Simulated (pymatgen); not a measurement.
# Fe₂TeO₆: neutron powder diffraction

Fe₂TeO₆, tetragonal, space group P4₂/mnm (No. 136); a = 4.606 Å and c = 9.092 Å. This is a computed pattern, not a measured one: kinematic neutron intensities for neutrons of 1.909 Å from 5° to 80°, with the atoms at rest, nuclear scattering alone. Lines under 0.5 % of the strongest are left out.

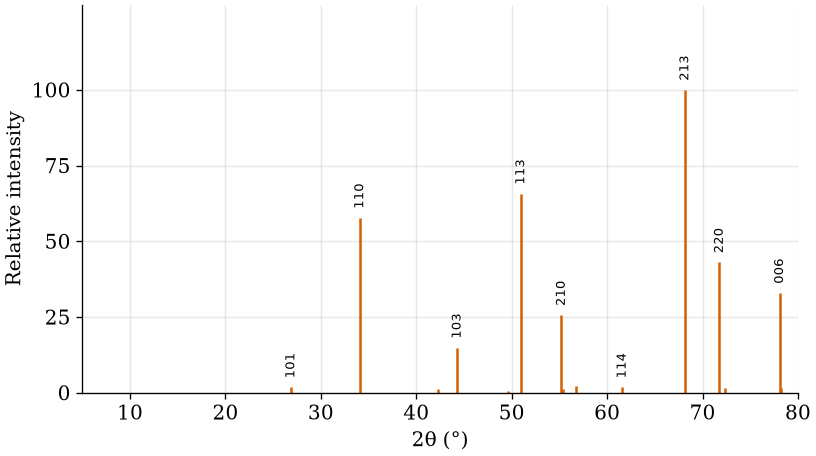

The highest line, (213), stands at 2θ = 68.15° (d = 1.704 Å). The next strongest, (113) at 50.96°, reaches 66 % of it. (213) gathers 16 equivalent planes, which helps it to its height in a powder. The first line, (101) at 26.87°, comes from the widest-spaced planes that reflect noticeably, 4.109 Å apart.

The nine strongest lines:

| 2θ (°) | d (Å) | hkl | planes | relative intensity |
| --- | --- | --- | --- | --- |
| 26.87 | 4.109 | 101 | 8 | 2 |
| 34.09 | 3.257 | 110 | 4 | 58 |
| 44.30 | 2.532 | 103 | 8 | 15 |
| 50.96 | 2.219 | 113 | 8 | 66 |
| 55.22 | 2.060 | 210 | 8 | 26 |
| 56.74 | 2.009 | 211 | 16 | 2 |
| 68.15 | 1.704 | 213 | 16 | 100 |
| 71.77 | 1.628 | 220 | 4 | 43 |
| 78.08 | 1.515 | 006 | 2 | 33 |

Cost of the run (pymatgen, neutron powder pattern, Fe2TeO6): 1.6 s of wall time on 1 thread of Arm Neoverse V1, shared host.
